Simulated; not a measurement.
**LaN: single point in Python**

Aim: a single point, for LaN, run from a script.

All numbers are computed with the Python package of the program. Level of theory: DFT PBE, plane waves, PAW.

### 1 Starting point

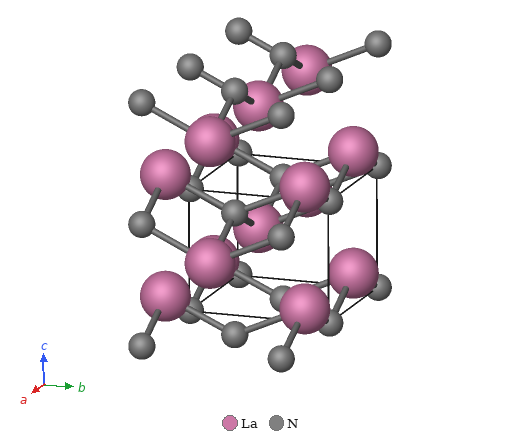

The starting structure, viewed slightly off an axis; lanthanum pink, nitrogen grey. 2×1×2 cells are drawn. Atoms on cell faces are repeated.

The script holds or builds the structure itself.

### 2 Script

The input, scf_lan.py:

```python
'''Single point of LaN, distorted.'''

from collections import Counter
from pathlib import Path
import json

import dft as az
import numpy as np

structure = (
    az.Lattice.of((4.4007, 0.0394, 0.0024), (0.0394, 4.4238, 0.0067), (0.002, 0.0057, 3.7514))
    .atom('La', (0.494, 0.0022, 0.267))
    .atom('La', (0.9954, 0.4973, 0.7354))
    .atom('N', (0.5037, 0.503, 0.006))
    .atom('N', (0.9988, 0.0087, 0.0057))
)

# settings of the run
model = structure.calculation()
model = model.scf(tolerance=1e-08)
model = model.occupations(az.OccupationsMethod.FIXED)
model = model.kpoints(density=1.7).basis(38 * az.Ry)
model = model.compute(density_of_states={'method': 'smearing', 'broadening_width': 0.2, 'nscf_kmesh_spacing': 0.24}, band_table=True, density=True, electron_localization_function=True, output_files={'volumetric_format': 'npy'})
out = model.run(events_out='events.ndjson')
summary = out.report
with open('events.ndjson') as stream:
    kinds = Counter(json.loads(line)['event'] for line in stream)
print('events:', {kind: kinds[kind] for kind in ('scf_iter', 'scf_done', 'notice', 'finished')})

for key in ('converged', 'n_iterations', 'n_electrons', 'n_kpoints', 'n_pw', 'n_symmetry_ops', 'free_energy_ev', 'fermi_energy_ev'):
    print(f'{key:18s} {summary[key]}')

dos = out.density_of_states()
energy = np.asarray(dos.energies_ev) - dos.fermi_ev
top = min(levels[-1] for levels in summary['eigenvalues_ev']) - dos.fermi_ev  # the computed bands end here
total = np.asarray(dos.spin_summed_g_bin_mean_per_ev)
print('E - E_F (eV)   states/eV')
for e in np.arange(-10, min(8, top), 1.0):
    print(f'{e:8.1f} {np.interp(e, energy, total):12.3f}')

print('energy terms (eV)')
for term, value in summary['components'].items():
    if abs(value) > 1e-9:
        print(f'  {term:26s} {value:16.5f}')

# band edges over the mesh points; the true edges can lie between them
levels = np.array(summary['eigenvalues_ev'])
filled = round(summary['n_electrons'] / 2)
top, bottom = levels[:, filled - 1], levels[:, filled]
print('top of band', filled, 'at k =', summary['kpoints_frac'][top.argmax()], f'{top.max():.4f} eV')
print('bottom of band', filled + 1, 'at k =', summary['kpoints_frac'][bottom.argmin()], f'{bottom.min():.4f} eV')
print(f'gap by band count {bottom.min() - top.max():.3f} eV, least direct gap {(bottom - top).min():.3f} eV')

# ELF is 0.5 in a uniform gas and nears 1 where pairs localise
folder = Path(out.write_results('elf'))
elf = np.load(folder / 'elf.npy')
peak = np.unravel_index(elf.argmax(), elf.shape)
print(f'largest ELF {elf.max():.3f} at grid fractions', np.round(np.array(peak) / elf.shape, 3))
for level in (0.2, 0.5, 0.7, 0.8, 0.9):
    print(f'share of the cell with ELF over {level}: {np.mean(elf > level):.3f}')
```

### 3 The run

Started as:

```console
python scf_lan.py
```

What it wrote:

```text
events: {'scf_iter': 9, 'scf_done': 1, 'notice': 2, 'finished': 1}
converged          True
n_iterations       9
n_electrons        32.0
n_kpoints          14
n_pw               1947
n_symmetry_ops     1
free_energy_ev     -13272.78353412909
fermi_energy_ev    11.978111817047248
E - E_F (eV)   states/eV
   -10.0        1.763
    -9.0        0.000
    -8.0        0.000
    -7.0        0.000
    -6.0        0.000
    -5.0        0.000
    -4.0        0.000
    -3.0        1.584
    -2.0        4.769
    -1.0        3.228
     0.0        0.339
     1.0        0.000
     2.0        2.098
energy terms (eV)
  e_band                             18.11833
  e_kinetic                         647.66742
  e_local                          -886.02497
  e_nonlocal                        285.25873
  e_hartree                         294.32513
  e_xc                             -401.58451
  e_vxc                            -451.54034
  e_paw                          -11088.23493
  e_vpaw                           -165.89304
  e_augmentation_tail                 0.00002
  e_ewald                         -2124.19042
top of band 16 at k = [0.3333333333333333, 0.3333333333333333, 0.0] 11.9781 eV
bottom of band 17 at k = [0.0, 0.0, 0.0] 13.7979 eV
gap by band count 1.820 eV, least direct gap 1.868 eV
largest ELF 0.880 at grid fractions [0.389 0.889 0.4  ]
share of the cell with ELF over 0.2: 0.571
share of the cell with ELF over 0.5: 0.335
share of the cell with ELF over 0.7: 0.206
share of the cell with ELF over 0.8: 0.095
share of the cell with ELF over 0.9: 0.000
```

Run time: 16 s. Hardware: 1 thread of Arm Neoverse V1, shared host; peak memory 0.45 GiB.

Lines on the test bed's own set-up are left out of the output.

### 4 Size and end state of the run

From the engine's report, whether the script printed it or not:

```
                                                                  item         value
                                                     SCF cycles in all             9
                                                       k-points solved            14
                                                           plane waves          1947
                                                                 bands            20
                                                     valence electrons            32
                                                      free energy (eV)  -13272.78353
                                                      Fermi level (eV)        11.978
lowest empty less highest filled level on the mesh, by band count (eV)         1.820
```

### 5 Density on the grid

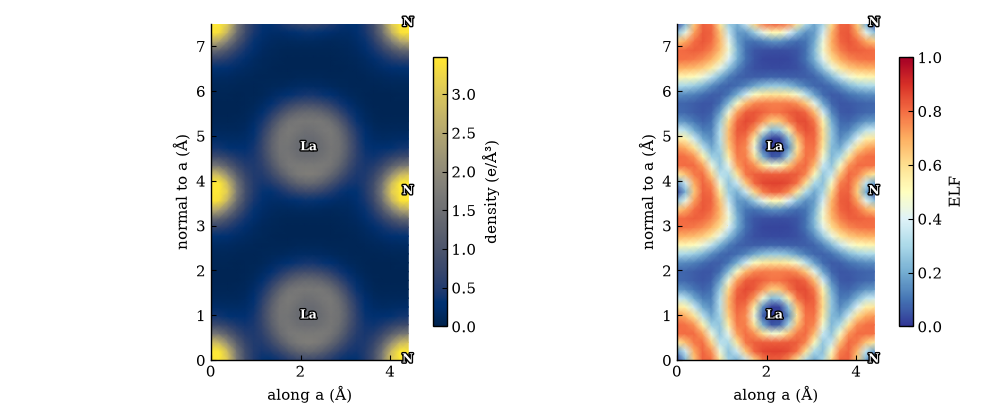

Density (left) and ELF (right) in a lattice plane of the grid's cell (edges 4.40 and 3.75 Å, at 0.002 of the third edge), which holds La and N. Only atoms in the plane are labelled. Both are smooth fields of the valence electrons: close to the nuclei they are not physical.

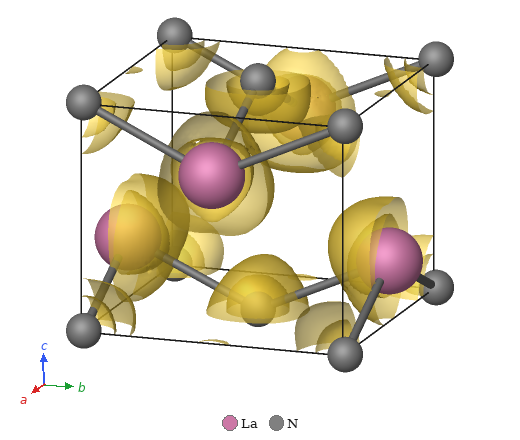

Surface of ELF = 0.78, drawn in one cell.

The highest ELF values outside the cores: 0.84 in the shell around N, 0.7 Å from N; 0.84 beside N, off the lines to its neighbours, 0.7 Å from N.

### 6 Again, from the shell

The engine's input of that run, saved to a file, gives the whole log.

The input, input.yaml:

```yaml
crystal:
  lattice:
    - [4.4007, 0.0394, 0.0024]
    - [0.0394, 4.4238, 0.0067]
    - [0.002, 0.0057, 3.7514]
  atoms:
    - { symbol: La, position: [0.494, 0.0022, 0.267] }
    - { symbol: La, position: [0.9954, 0.4973, 0.7354] }
    - { symbol: "N", position: [0.5037, 0.503, 0.006] }
    - { symbol: "N", position: [0.9988, 0.0087, 0.0057] }
basis:
  ecutwfc: 517.0163386738
kpoints:
  mp_grid: { kspacing: 0.5882352941176 }
scf:
  convergence: { dr2_threshold: 1.0e-08 }
  occupations: { method: fixed }
output:
  write_density: true
  volumetric_format: npy
  elf: true
  dos:
    method: { smearing: { sigma: 0.2 } }
    nscf_kmesh: { kspacing: 0.24 }
  eigenvalues: true
```

Started as:

```console
dft run input.yaml --threads 1 --pin off --max-ram 3072MiB --backend cpu --events-out ev --progress --plain --runs-dir out
```

What it wrote, shortened:

```text
Warning: RAYON_NUM_THREADS=1 ignored (pool sized by the plan → 1); use --threads N
[...]
Pseudopotentials: kind: paw
Pseudopotential: La, paw, valence charge 11, recommended cutoff 420 eV (normal), La.paw
Pseudopotential: N, paw, valence charge 5, recommended cutoff 420 eV (normal), N.paw
Functional definition: PBE
[...]
Crystal: 4 atoms, lattice volume = 73.026 Å³
Basis set: ecut = 517.0163386738 eV, 1947 PW (Γ)
Bands: 20, of which v1, the nominal top of the filled ones, is band 16 counted from 1 (15 counted from 0)
Symmetry: 1 space group operations
Space group: P1 (ITA 1), of the structure as read, at distance tolerance 4.2e-5 Å
k-points: 14 of 27 (time reversal used)
[...]
SCF iter   1: F=—  HF=-13272.785670 eV  |F-HF|=—  |Δ(HF+E_count)|=         —  Δρ=5.79e-3  dr2=2.12e-2  ethr=1.77e-3  ⟨swp⟩=3.9  Hψ=1198  notcnv=0  defer=21
[...]
SCF iter   9: F=-13272.783534 eV  HF=-13272.783534 eV  |F-HF|=6.29e-10  |Δ(HF+E_count)|=   2.88e-9  Δρ=1.12e-6  dr2=1.17e-9  ethr=3.13e-11  ⟨swp⟩=7.4  Hψ=1019  notcnv=0
[...]
NSCF: frozen V_eff on 128 k-points
SCF converged after 9 iterations
Free energy (F): -13272.783534 eV
[...]
E sigma→0 (E₀):  -13272.783534 eV
Fermi energy:    11.978112 eV
[...]
--- Band table (eV; the first three rows and the last of 14) ---
  k-point 0: bands = ["-19.1756", "-18.7269", "-3.5760", "-3.4904", "-3.3984", "-2.2773", "-2.2116", "-2.1647", "-0.1717", "0.6930", "9.1491", "10.8634", "10.8764", "10.9310", "11.7980", "11.9299", "13.7979", "14.0746", "14.5938", "15.4166"]
[...]
```

Run time: 15 s. Hardware: 1 thread of Arm Neoverse V1, shared host; peak memory 0.37 GiB.

Script and command line differ by 0.000 meV in the energy.

### 7 Results

| quantity | value |
| --- | --- |
| free energy | -13272.7835 eV (-3318.1959 eV/atom) |
| gap on the mesh | 1.82 eV |
| highest ELF outside the cores | 0.84, in the shell around N |

In words: On the mesh the gap is 1.82 eV; the true edges may lie between its points. Spin-orbit coupling is left out, which matters for the heavy elements here. What to keep in mind:
- Along an axis with an odd division the mesh misses the point at one half; a gap read on a finite mesh is an upper bound on this functional's gap.
- The energy terms are those on the plane-wave grid, with the one-centre PAW part apart; e_band, e_vxc and e_vpaw aren't summands of the total.
- The k-point mesh is coarse, and energy and stress weren't tested for convergence.
- Only differences from the Fermi energy are physical; the zero of the scale is a convention.
- Semilocal functionals put the empty 4f levels of La too low, which can move the conduction edge.
- The crystal has a gap of about 1.82 eV on the mesh; any density of states at or just above the Fermi level is the tail of the broadening.
- No functional is typed, so the default, PBE, holds.
- Densities and potentials on the grid are those of the valence electrons, and inside the cores they hang on the potentials used.
- The cell is a database structure, distorted on purpose.
- Gaps and levels are Kohn-Sham values on a finite set of k-points, without spin-orbit coupling.
- The computed bands are complete only to about 3.0 eV above the Fermi level; beyond that the density of states is undercounted. The atoms and cell were moved off the listed structure at random before the run.
